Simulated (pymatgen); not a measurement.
# Diffraction lines of CoO

CoO is cubic, space group Fm3̄m (No. 225). The X-ray powder pattern was calculated from the crystal structure from 5° to 150° for Cu Kα₁ radiation (1.5406 Å) (kinematic theory, neutral, spherical atoms, B factors of 1.1 to 2.2 Å²). Lines under 1 % of the strongest are left out.

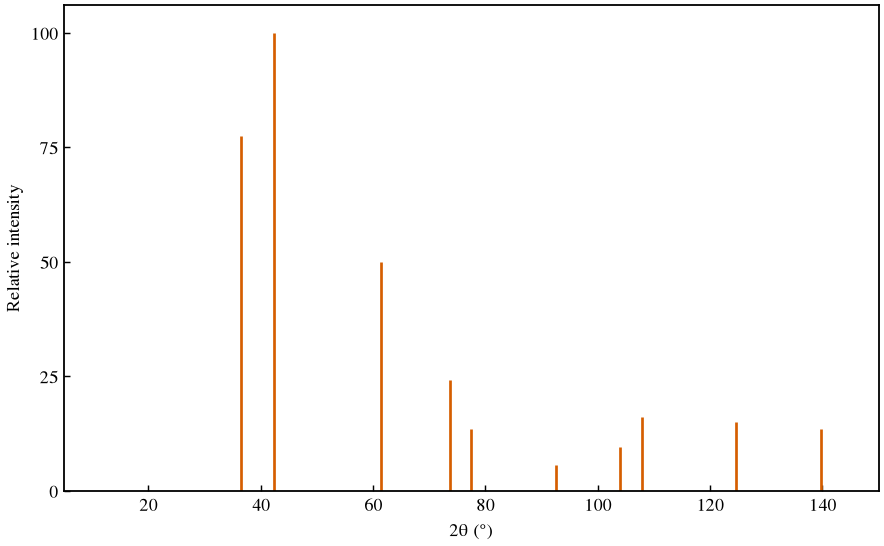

**Which spacing of lattice planes gives the strongest line?** d = λ / (2 sin θ) = 1.5406 / (2 × sin 21.185°) = 2.132 Å; the planes are (200).

**Where would the line at 36.48° stand with Mo Kα radiation (0.71073 Å)?** The spacing stays at 2.461 Å, so sin θ = 0.71073 / (2 × 2.461) = 0.1444 and 2θ = 16.6°.

**How many lines reach a fifth of the strongest?** Four: at 36.5°, 42.4°, 61.5° and 73.6°.

**The line at 36.48° is (111). How long is the edge of the cubic cell?** a = d√3 = 2.461 × 1.732 = 4.26 Å.

Run time: 2.2 s on 1 thread of Arm Neoverse N1, shared host (pymatgen, X-ray powder pattern, CoO).
